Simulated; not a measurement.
# ClFH₄N₂Si: one molecule under many settings

Aim: run ClFH₄N₂Si under a spread of inputs, and see what each costs and gives.

Method: the settings change from run to run; program: unnamed code, Gaussian basis.

### 1 The relaxed structure

The geometry comes from an earlier relaxation with PBE0-D4 in a triple-zeta def2 set; it is a stationary point, not always the lowest conformer.

SMILES `N[Si](N)(F)Cl`, 9 atoms, charge 0, spin multiplicity 1.

Atoms are counted from 1 here; the program's logs count them from 0.

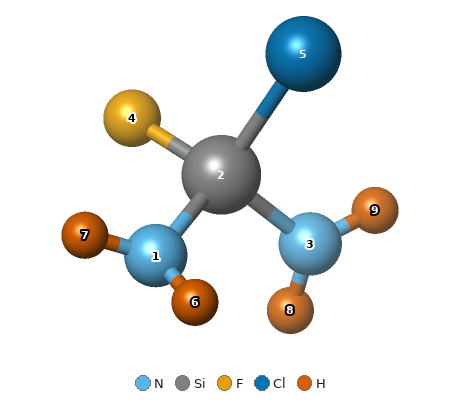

The structure; colours as in the key; atoms are numbered from 1 in the order of the file.

Coordinates:

```mol
ClFH4N2Si
  3D, bonds by distance, orders not assigned

  9  8  0  0  0  0  0  0  0  0999 V2000
   -1.1034    0.5126   -0.8024 N   0  0
    0.4137   -0.0079   -0.2761 Si  0  0
    0.2782   -0.6779    1.2629 N   0  0
    0.9217   -0.9823   -1.4292 F   0  0
    1.8903    1.4111   -0.1270 Cl  0  0
   -1.6558    1.1317   -0.2331 H   0  0
   -1.2874    0.6345   -1.7845 H   0  0
   -0.4239   -1.3677    1.4719 H   0  0
    1.0550   -0.7004    1.9005 H   0  0
  1  2  8  0
  2  3  8  0
  2  4  8  0
  2  5  8  0
  1  6  8  0
  1  7  8  0
  3  8  8  0
  3  9  8  0
M  END
```

### 2 r2SCAN/cc-pVDZ

This run has atoms shaken by 0.15 Å.

in.yaml reads:

```yaml
crystal:
  periodic: [false, false, false]
  atoms:
    - {symbol: N, position_ang: [-0.989963, 0.806991, -0.833775]}
    - {symbol: Si, position_ang: [0.384486, 0.105533, -0.266949]}
    - {symbol: N, position_ang: [0.341300, -0.779555, 1.041602]}
    - {symbol: F, position_ang: [0.966181, -0.981521, -1.384207]}
    - {symbol: Cl, position_ang: [1.897525, 1.311013, -0.242145]}
    - {symbol: H, position_ang: [-1.791135, 1.025598, -0.229269]}
    - {symbol: H, position_ang: [-1.184087, 0.684490, -1.820028]}
    - {symbol: H, position_ang: [-0.449363, -1.180210, 1.316581]}
    - {symbol: H, position_ang: [0.779453, -0.789035, 2.120813]}
basis:
  gaussian: {orbitals: cc-pVDZ}
hamiltonian: {xc: {name: r2SCAN}}
output: {forces: true}
```

Launch:

```console
> dft run in.yaml --threads 4 --pin off --events-out ev --progress --plain --max-ram 10444MiB
```

What it wrote (excerpt; [...] marks lines left out):

```text
Functional definition: r2SCAN
  name "r2SCAN"
  cite "Furness, Kaplan, Ning, Perdew & Sun, J. Phys. Chem. Lett. 11, 8208 (2020) doi:10.1021/acs.jpclett.0c02405"
  cite "Furness, Kaplan, Ning, Perdew & Sun, J. Phys. Chem. Lett. 11, 9248 (2020) doi:10.1021/acs.jpclett.0c03077"
  parent r2scan
[...]
1266 factors; their error is unknown
[...]
mean field -26161.33127212 eV, -961.4111914630 hartree, gradient 5.6e-5 eV, S^2 0.000000; 0 other end points of the search recorded, 0 dependent functions left out
[...]
reference -26161.33128120 eV, -961.4111917970 hartree; 29, 29 occupied and 69, 69 virtual orbitals, 1266 factors
Total energy: -26161.33128120 eV, -961.4111917970 hartree
Atom 0 at    -0.989963     0.806991    -0.833775 Å, force    -2.129911     0.631365    -0.150712 eV/Å
Atom 1 at     0.384486     0.105533    -0.266949 Å, force     1.076759    -0.884268    -3.590174 eV/Å
Atom 2 at     0.341300    -0.779555     1.041602 Å, force     4.507694    -0.876306     8.332024 eV/Å
Atom 3 at     0.966181    -0.981521    -1.384207 Å, force    -0.651526     0.190807    -0.670476 eV/Å
Atom 4 at     1.897525     1.311013    -0.242145 Å, force     2.855641     2.642471     0.365276 eV/Å
Atom 5 at    -1.791135     1.025598    -0.229269 Å, force     0.365013    -0.130601    -0.656045 eV/Å
Atom 6 at    -1.184087     0.684490    -1.820028 Å, force    -0.419971     0.164428    -0.051213 eV/Å
Atom 7 at    -0.449363    -1.180210     1.316581 Å, force    -5.072912    -2.553565     0.678759 eV/Å
Atom 8 at     0.779453    -0.789035     2.120813 Å, force    -0.530787     0.815670    -4.257438 eV/Å
Dipole moment:    -0.777332     0.028548     0.525065 e Å
```

Run time: 1.4 s. Hardware: 4 threads of INTEL XEON PLATINUM 8581C at 2.10GHz, shared host.

Largest force 9.514 eV/Å, dipole 4.51 D.

### 3 RPBE/6-31++G**

Set apart from the defaults: atoms shaken by 0.15 Å, density fitting with def2-universal-jkfit, D3(BJ) with three-body dispersion.

in.yaml reads:

```yaml
crystal:
  periodic: [false, false, false]
  atoms:
    - {symbol: N, position_ang: [-0.616698, 0.379151, -0.641499]}
    - {symbol: Si, position_ang: [0.582492, 0.051471, -0.023318]}
    - {symbol: N, position_ang: [0.406101, -0.640464, 1.343149]}
    - {symbol: F, position_ang: [1.165355, -1.022619, -1.357066]}
    - {symbol: Cl, position_ang: [1.686669, 1.442853, 0.181645]}
    - {symbol: H, position_ang: [-1.559061, 1.044000, -0.364068]}
    - {symbol: H, position_ang: [-1.034218, 0.631730, -1.740305]}
    - {symbol: H, position_ang: [-0.542724, -1.434853, 1.685674]}
    - {symbol: H, position_ang: [0.981844, -0.371491, 1.732759]}
basis:
  gaussian: {orbitals: "6-31++G**", fitting: {mean_field: def2-universal-jkfit}}
hamiltonian: {xc: {name: RPBE}, dispersion: d3bjatm}
```

Same command.

What it wrote:

```text
Functional definition: RPBE
  name "RPBE"
  cite "Hammer, Hansen & Nørskov, Phys. Rev. B 59, 7413 (1999) doi:10.1103/PhysRevB.59.7413"
  cite "Perdew, Burke & Ernzerhof, Phys. Rev. Lett. 77, 3865 (1996) doi:10.1103/PhysRevLett.77.3865"
  parameter kappa = 0.804
  parameter beta = 0.06672455060314922
  exchange = rpbe_x(kappa = kappa, mu = beta*pi^2/3)
  correlation = pbe_c(beta = beta)
559 factors; integrals over basis functions are off by at most 3.1e-1 eV
mean field evaluation 1: about -26126.2237 eV, gradient 1.1e2 eV
mean field evaluation 2: about -25947.2209 eV, gradient 2.5e2 eV
mean field evaluation 4: about -26152.3908 eV, gradient 2.0e1 eV
mean field evaluation 8: about -26153.2747 eV, gradient 1.4e-1 eV
mean field evaluation 16: about -26153.2781 eV, gradient 3.1e-5 eV
mean field -26153.27808251 eV, -961.1152422037 hartree, gradient 3.1e-5 eV, S^2 0.000000; 0 other end points of the search recorded, 0 dependent functions left out
reference -26153.27816854 eV, -961.1152453652 hartree; 29, 29 occupied and 98, 98 virtual orbitals, 559 factors
Total energy: -26154.63503026 eV, -961.1651091136 hartree
```

It took 0.75 s on 4 threads of INTEL XEON PLATINUM 8581C at 2.10GHz, shared host.

### 4 PBE0-DH/6-31G

This run has atoms shaken by 0.08 Å.

in.yaml reads:

```yaml
crystal:
  periodic: [false, false, false]
  atoms:
    - {symbol: N, position_ang: [-1.085437, 0.561132, -0.780708]}
    - {symbol: Si, position_ang: [0.457534, -0.100298, -0.346055]}
    - {symbol: N, position_ang: [0.371994, -0.706240, 1.248929]}
    - {symbol: F, position_ang: [0.912884, -0.950914, -1.331084]}
    - {symbol: Cl, position_ang: [1.748982, 1.260010, -0.194110]}
    - {symbol: H, position_ang: [-1.686821, 1.180227, -0.296719]}
    - {symbol: H, position_ang: [-1.263232, 0.614737, -1.859222]}
    - {symbol: H, position_ang: [-0.320439, -1.339972, 1.445542]}
    - {symbol: H, position_ang: [1.007791, -0.754897, 1.871173]}
basis:
  gaussian: {orbitals: 6-31G}
hamiltonian: {xc: {name: PBE0-DH}}
output: {forces: true}
```

Same command.

What it wrote (excerpt; [...] marks lines left out):

```text
Functional definition: PBE0-DH
  name "PBE0-DH"
  cite "Brémond & Adamo, J. Chem. Phys. 135, 024106 (2011) doi:10.1063/1.3604569"
  cite "Perdew, Burke & Ernzerhof, Phys. Rev. Lett. 77, 3865 (1996) doi:10.1103/PhysRevLett.77.3865"
[...]
750 factors; integrals over basis functions are off by at most 2.2e-4 eV
[...]
mean field -26140.22231484 eV, -960.6354515914 hartree, gradient 3.3e-6 eV, S^2 0.000000; 0 other end points of the search recorded, 0 dependent functions left out
13 core orbitals not correlated: weight in the atoms' cores, before any rotation towards them, 1.000 or more for the frozen orbitals, at most 0.000 for the correlated occupied ones
reference -26140.22233069 eV, -960.6354521738 hartree; 16, 16 occupied and 32, 32 virtual orbitals, 750 factors
second order -14.09226912 eV of doubles, -0.00000000 eV of singles
[...]
Total energy: -26141.98386433 eV, -960.7001873411 hartree
Atom 0 at    -1.085437     0.561132    -0.780708 Å, force    -0.049940    -0.679454    -4.448131 eV/Å
Atom 1 at     0.457534    -0.100298    -0.346055 Å, force   -11.214839     8.393397    14.376320 eV/Å
Atom 2 at     0.371994    -0.706240     1.248929 Å, force    -4.410266     0.409071    -5.462989 eV/Å
Atom 3 at     0.912884    -0.950914    -1.331084 Å, force     6.031793   -12.756160   -14.612870 eV/Å
Atom 4 at     1.748982     1.260010    -0.194110 Å, force     5.780726     5.958480     0.500917 eV/Å
Atom 5 at    -1.686821     1.180227    -0.296719 Å, force    -0.189253     0.201179     0.762896 eV/Å
Atom 6 at    -1.263232     0.614737    -1.859222 Å, force     0.240500    -0.209080     3.031666 eV/Å
Atom 7 at    -0.320439    -1.339972     1.445542 Å, force    -2.273138    -1.530983     0.543637 eV/Å
Atom 8 at     1.007791    -0.754897     1.871173 Å, force     6.084418     0.213549     5.308554 eV/Å
Dipole moment:    -0.458974    -0.159843     0.161184 e Å
```

Run time: 1.5 s. Hardware: 4 threads of INTEL XEON PLATINUM 8581C at 2.10GHz, shared host.

Largest force 20.313 eV/Å, dipole 2.46 D.

### 5 BCCD(T)/6-31G*

Set apart from the defaults: charge +1, multiplicity 2, restricted open-shell orbitals, correlated electrons set to outside_noble_gas.

in.yaml reads:

```yaml
crystal:
  periodic: [false, false, false]
  atoms:
    - {symbol: N, position_ang: [-1.103438, 0.512564, -0.802398]}
    - {symbol: Si, position_ang: [0.413721, -0.007873, -0.276117]}
    - {symbol: N, position_ang: [0.278159, -0.677898, 1.262924]}
    - {symbol: F, position_ang: [0.921677, -0.982262, -1.429205]}
    - {symbol: Cl, position_ang: [1.890326, 1.411096, -0.127004]}
    - {symbol: H, position_ang: [-1.655760, 1.131665, -0.233138]}
    - {symbol: H, position_ang: [-1.287441, 0.634505, -1.784505]}
    - {symbol: H, position_ang: [-0.423915, -1.367732, 1.471865]}
    - {symbol: H, position_ang: [1.054973, -0.700365, 1.900478]}
basis:
  gaussian: {orbitals: "6-31G*"}
total_charge: 1
magnetization: {spin_polarized: false, initial_magnetization: 1}
hamiltonian: {xc: {name: HF}}
correlation: {method: bccd_t, electrons: outside_noble_gas}
```

The command is unchanged.

What it wrote (excerpt; [...] marks lines left out):

```text
Functional definition: HF
  name "HF"
  cite "Fock, Z. Phys. 61, 126 (1930) doi:10.1007/BF01340294"
  parent pbe
[...]
854 factors; integrals over basis functions are off by at most 7.9e-4 eV
[...]
mean field -26093.24316355 eV, -958.9089996250 hartree, gradient 6.5e-6 eV, S^2 0.750000; 7 other end points of the search recorded, 0 dependent functions left out
[...]
determinant -26093.24316355 eV, -958.9089996250 hartree, with singles and doubles -26112.77659082 eV, -959.6268398370 hartree
determinant -26093.16439444 eV, -958.9061049136 hartree, with singles and doubles -26112.63933438 eV, -959.6217957559 hartree
determinant -26092.08177115 eV, -958.8663192417 hartree, with singles and doubles -26112.55483573 eV, -959.6186904878 hartree
determinant -26091.83526801 eV, -958.8572604181 hartree, with singles and doubles -26112.37003018 eV, -959.6118990089 hartree
[...]
determinant -26092.08177115 eV, -958.8663192417 hartree, with singles and doubles -26112.90833360 eV, -959.6316812948 hartree
determinant -26091.83526801 eV, -958.8572604181 hartree, with singles and doubles -26112.62904227 eV, -959.6214175276 hartree
determinant -26091.82114081 eV, -958.8567412533 hartree, with singles and doubles -26112.67663049 eV, -959.6231663625 hartree
[...]
13 core orbitals not correlated: weight in the atoms' cores, before any rotation towards them, 1.000 or more for the frozen orbitals, at most 0.000 for the correlated occupied ones
reference -26093.24316355 eV, -958.9089996250 hartree; 16, 15 occupied and 62, 63 virtual orbitals, 854 factors
second order -18.27640424 eV of doubles, -0.07638464 eV of singles
cycle   1  -19.50241379 eV  change    4.9e-2 eV  update   2.2e-2
[...]
cycle  16  -19.49913275 eV  change   -7.0e-6 eV  update   3.8e-5
perturbative correction -0.49867264 eV, -0.0183258816 hartree
Total energy: -26113.24096894 eV, -959.6439054181 hartree
```

Run time: 91 s. Hardware: 4 threads of INTEL XEON PLATINUM 8581C at 2.10GHz, shared host; peak memory 0.84 GiB.

### 6 BLYP/STO-3G

Options: multiplicity 3, atoms shaken by 0.03 Å, D4 dispersion.

in.yaml reads:

```yaml
crystal:
  periodic: [false, false, false]
  atoms:
    - {symbol: N, position_ang: [-1.106152, 0.526651, -0.741608]}
    - {symbol: Si, position_ang: [0.398546, -0.025284, -0.279612]}
    - {symbol: N, position_ang: [0.250635, -0.692579, 1.264928]}
    - {symbol: F, position_ang: [0.929501, -0.971241, -1.426274]}
    - {symbol: Cl, position_ang: [1.884305, 1.418534, -0.115162]}
    - {symbol: H, position_ang: [-1.652249, 1.145825, -0.279298]}
    - {symbol: H, position_ang: [-1.297928, 0.635124, -1.813254]}
    - {symbol: H, position_ang: [-0.418026, -1.418991, 1.488153]}
    - {symbol: H, position_ang: [1.049100, -0.727171, 1.875472]}
basis:
  gaussian: {orbitals: STO-3G}
magnetization: {spin_polarized: true, initial_magnetization: 2}
hamiltonian: {xc: {name: BLYP}, dispersion: d4}
output: {forces: true}
```

The command is unchanged.

What it wrote (excerpt; [...] marks lines left out):

```text
Functional definition: BLYP
  name "BLYP"
  cite "Becke, Phys. Rev. A 38, 3098 (1988) doi:10.1103/PhysRevA.38.3098"
  cite "Lee, Yang & Parr, Phys. Rev. B 37, 785 (1988) doi:10.1103/PhysRevB.37.785"
[...]
456 factors; integrals over basis functions are off by at most 2.0e-5 eV
[...]
mean field -25844.93224283 eV, -949.7837415996 hartree, gradient 9.0e-6 eV, S^2 2.000708; 16 other end points of the search recorded, 0 dependent functions left out
[...]
reference -25844.93250246 eV, -949.7837511409 hartree; 30, 28 occupied and 7, 9 virtual orbitals, 456 factors
Total energy: -25845.42802717 eV, -949.8019613381 hartree
Atom 0 at    -1.106152     0.526651    -0.741608 Å, force    -1.478738    -3.083648    -6.254905 eV/Å
Atom 1 at     0.398546    -0.025284    -0.279612 Å, force     0.771853     0.704708     0.349036 eV/Å
Atom 2 at     0.250635    -0.692579     1.264928 Å, force    -1.424915    -1.038453     1.352020 eV/Å
Atom 3 at     0.929501    -0.971241    -1.426274 Å, force     0.508562    -3.934545    -3.495593 eV/Å
Atom 4 at     1.884305     1.418534    -0.115162 Å, force     6.057296     5.999147     0.622832 eV/Å
Atom 5 at    -1.652249     1.145825    -0.279298 Å, force    -3.836944     4.352516     3.578630 eV/Å
Atom 6 at    -1.297928     0.635124    -1.813254 Å, force    -0.391231    -0.296030     0.526786 eV/Å
Atom 7 at    -0.418026    -1.418991     1.488153 Å, force    -2.188573    -2.638503     1.575152 eV/Å
Atom 8 at     1.049100    -0.727171     1.875472 Å, force     1.982691    -0.065192     1.746042 eV/Å
Dipole moment:    -0.689191    -0.492623     0.119231 e Å
```

Run time: 2.8 s. Hardware: 4 threads of INTEL XEON PLATINUM 8581C at 2.10GHz, shared host.

Largest force 8.548 eV/Å, dipole 4.11 D, ⟨S²⟩ 2.001.

### 7 B3LYP5/6-31++G**

Set apart from the defaults: density fitting with cc-pVTZ-jkfit, the search for lower states set to off.

in.yaml reads:

```yaml
crystal:
  periodic: [false, false, false]
  atoms:
    - {symbol: N, position_ang: [-1.103438, 0.512564, -0.802398]}
    - {symbol: Si, position_ang: [0.413721, -0.007873, -0.276117]}
    - {symbol: N, position_ang: [0.278159, -0.677898, 1.262924]}
    - {symbol: F, position_ang: [0.921677, -0.982262, -1.429205]}
    - {symbol: Cl, position_ang: [1.890326, 1.411096, -0.127004]}
    - {symbol: H, position_ang: [-1.655760, 1.131665, -0.233138]}
    - {symbol: H, position_ang: [-1.287441, 0.634505, -1.784505]}
    - {symbol: H, position_ang: [-0.423915, -1.367732, 1.471865]}
    - {symbol: H, position_ang: [1.054973, -0.700365, 1.900478]}
basis:
  gaussian: {orbitals: "6-31++G**", fitting: {mean_field: cc-pVTZ-jkfit}}
hamiltonian: {xc: {name: B3LYP5}}
scf: {lower_state_search: off}
```

Same command.

What it wrote (excerpt; [...] marks lines left out):

```text
Functional definition: B3LYP5
  name "B3LYP5"
  cite "Stephens, Devlin, Chabalowski & Frisch, J. Phys. Chem. 98, 11623 (1994) doi:10.1021/j100096a001"
  cite "Becke, Phys. Rev. A 38, 3098 (1988) doi:10.1103/PhysRevA.38.3098"
  cite "Lee, Yang & Parr, Phys. Rev. B 37, 785 (1988) doi:10.1103/PhysRevB.37.785"
  cite "Vosko, Wilk & Nusair, Can. J. Phys. 58, 1200 (1980) doi:10.1139/p80-159"
[...]
599 factors; integrals over basis functions are off by at most 2.6e-1 eV
[...]
mean field -26161.98292555 eV, -961.4351392849 hartree, gradient 8.4e-6 eV, S^2 0.000000; 0 other end points of the search recorded, 0 dependent functions left out
reference -26161.98324613 eV, -961.4351510660 hartree; 29, 29 occupied and 98, 98 virtual orbitals, 599 factors
Total energy: -26161.98324613 eV, -961.4351510660 hartree
Checks for a lower state left out: stability, starts, cluster_reference, orbital_swaps, neighbouring_geometries, increment
```

Run time: 0.55 s. Hardware: 4 threads of INTEL XEON PLATINUM 8581C at 2.10GHz, shared host.

### 8 HSE06/def2-TZVPD

Set apart from the defaults: charge +1, multiplicity 2, a point charge of 0.50 e beside it, D3(BJ) dispersion.

Changes to in.yaml since step 7:

```diff
@@ -13,4 +13,6 @@
 basis:
-  gaussian: {orbitals: "6-31++G**", fitting: {mean_field: cc-pVTZ-jkfit}}
-hamiltonian: {xc: {name: B3LYP5}}
-scf: {lower_state_search: off}
+  gaussian: {orbitals: def2-TZVPD, point_charges: [{charge: 0.50, position_ang: [4.640, -0.332, -0.869]}]}
+total_charge: 1
+magnetization: {spin_polarized: true, initial_magnetization: 1}
+hamiltonian: {xc: {name: HSE06}, dispersion: d3bj}
+output: {forces: true}
```

The command is unchanged.

What it wrote:

```text
Functional definition: HSE06
  name "HSE06"
  cite "Heyd, Scuseria & Ernzerhof, J. Chem. Phys. 118, 8207 (2003) doi:10.1063/1.1564060"
  cite "Krukau, Vydrov, Izmaylov & Scuseria, J. Chem. Phys. 125, 224106 (2006) doi:10.1063/1.2404663"
  cite "Heyd & Scuseria, J. Chem. Phys. 120, 7274 (2004) doi:10.1063/1.1668634"
  cite "Ernzerhof & Perdew, J. Chem. Phys. 109, 3313 (1998) doi:10.1063/1.476928"
  cite "Perdew, Burke & Ernzerhof, Phys. Rev. Lett. 77, 3865 (1996) doi:10.1103/PhysRevLett.77.3865"
  parent pbe
  parameter a = 0.25
  parameter omega = 0.11/bohr
  # The whole range is PBE's own exchange, as in plane waves. The composition of these papers is wPBEh.
  exchange = pbe_x - a*pbe_x_sr(omega) + a*exact_x_sr(omega)
  correlation = pbe_c
1363 factors; their error is unknown
147 factors; integrals over basis functions are off by at most 4.0e-6 eV
mean field evaluation 1: about -26121.3276 eV, gradient 7.9e1 eV
mean field evaluation 2: about -26022.5025 eV, gradient 1.5e2 eV
mean field evaluation 4: about -26139.8058 eV, gradient 3.2e1 eV
mean field evaluation 8: about -26145.3944 eV, gradient 4.2e0 eV
mean field evaluation 16: about -26145.5438 eV, gradient 7.8e-2 eV
mean field evaluation 32: about -26145.2728 eV, gradient 7.2e0 eV
mean field -26145.57212562 eV, -960.8320535114 hartree, gradient 3.4e-5 eV, S^2 0.758489; 7 other end points of the search recorded, 0 dependent functions left out
the calculation of the forces begins
reference -26145.57218352 eV, -960.8320556391 hartree; 29, 28 occupied and 210, 211 virtual orbitals, 1363 factors
Total energy: -26145.71467764 eV, -960.8372922014 hartree
Atom 0 at    -1.103438     0.512564    -0.802398 Å, force    -0.145498     1.040807     0.008669 eV/Å
Atom 1 at     0.413721    -0.007873    -0.276117 Å, force     2.426098    -0.506833    -0.951853 eV/Å
Atom 2 at     0.278159    -0.677898     1.262924 Å, force    -0.080743    -0.581784    -0.194259 eV/Å
Atom 3 at     0.921677    -0.982262    -1.429205 Å, force    -0.462285     0.379309     0.741249 eV/Å
Atom 4 at     1.890326     1.411096    -0.127004 Å, force    -0.827670    -0.212114     0.022956 eV/Å
Atom 5 at    -1.655760     1.131665    -0.233138 Å, force    -0.457715     0.323771     0.241595 eV/Å
Atom 6 at    -1.287441     0.634505    -1.784505 Å, force    -0.470933    -0.355004    -0.567537 eV/Å
Atom 7 at    -0.423915    -1.367732     1.471865 Å, force    -0.264044    -0.350318     0.237866 eV/Å
Atom 8 at     1.054973    -0.700365     1.900478 Å, force     0.099317     0.293852     0.541424 eV/Å
Dipole moment:    -1.204188    -0.015914     0.502409 e Å
```

It took 16 s on 4 threads of INTEL XEON PLATINUM 8581C at 2.10GHz, shared host; peak memory 1 GiB.

Largest force 2.655 eV/Å, ⟨S²⟩ 0.758.

[end of part 1 of 2]

Hardware for the timed runs behind this: 4 threads of Intel Xeon Platinum 8581C. The machines were shared, and the program was a development build.
